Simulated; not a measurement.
# Li2SiPbS4 (I-42m): least direct gap against volume

The cell of Li2SiPbS4 (I-42m) is scaled evenly and the response computed anew at each volume, on one mesh. The atoms keep their fractional positions.

Cell: a, b, c = 5.986, 5.986, 5.986 Å (primitive vectors), 8 atoms.

Method: r2SCAN, independent particles, k-mesh 6×6×6 with interpolation inside its cells, Gaussian parameter 0.1 eV.

Launch of the response step: `dft run input.yaml --threads 4 --pin off --max-ram 8192MiB --backend cpu --events-out ev --progress --plain --runs-dir out`. The series took 11.2 min in all, on 4 threads of Intel(R) Xeon(R) Processor @ 2.70GHz (shared host).

| V/V₀ | V (Å³, primitive cell) | least direct gap (eV) |
| --- | --- | --- |
| 0.94 | 151.76 | ? |
| 0.96 | 154.99 | 2.8558 |
| 0.98 | 158.22 | 2.8396 |
| 1.00 | 161.45 | 2.8206 |
| 1.02 | 164.68 | 2.7991 |
| 1.04 | 167.91 | 2.7755 |
| 1.06 | 171.14 | 2.7500 |

For small changes the quantity should be close to linear in ln V.

Working, on the rows shown:

| x = ln(V/V₀) | y = least direct gap |
| --- | --- |
| -0.040822 | 2.8558 |
| -0.0202027 | 2.8396 |
| 0 | 2.8206 |
| 0.0198026 | 2.7991 |
| 0.0392207 | 2.7755 |
| 0.0582689 | 2.75 |

Means: x̄ = 0.0093779, ȳ = 2.8068. Σ(x − x̄)(y − ȳ) = -0.007351, Σ(x − x̄)² = 0.006873. Slope = -0.007351 / 0.006873 = -1.07; intercept = ȳ − slope · x̄ = 2.8168. The line misses the rows shown by up to 0.0047 eV, in a bent pattern, so a parabola y = c₀ + c₁x + c₂x² is fitted. The sums Σx = 0.056267547, Σx² = 0.0074002587, Σx³ = 0.0001896628, Σx⁴ = 1.6991455e-05, Σy = 16.8406, Σxy = 0.15057906 and Σx²y = 0.02062207 in the three normal equations give c₀ = 2.8205, c₁ = -1.009, c₂ = -3.489; the parabola misses the rows by at most 0.00012 eV.

Problem. What does the fit predict for the withheld row, and how well does it do?

Solution. At x = -0.061875 the parabola gives y = 2.8696 eV. The run gave 2.8688 eV, so the extrapolation is off by 0.00077 eV, 0.7 % of the range in the table.

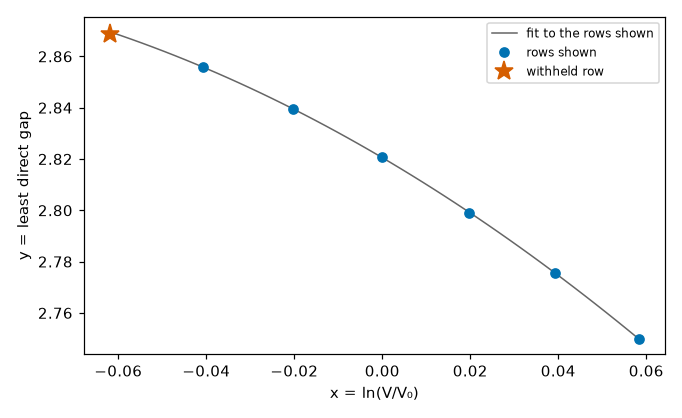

Between the rows on either side of x = 0 the slope is (2.7991 − 2.8396) / (0.019803 − (-0.020203)) = -1.012. That is a volume deformation potential of -1.0 eV: the least direct gap on this mesh widens by 10 meV for each per cent of compression. Spin-orbit coupling is left out.
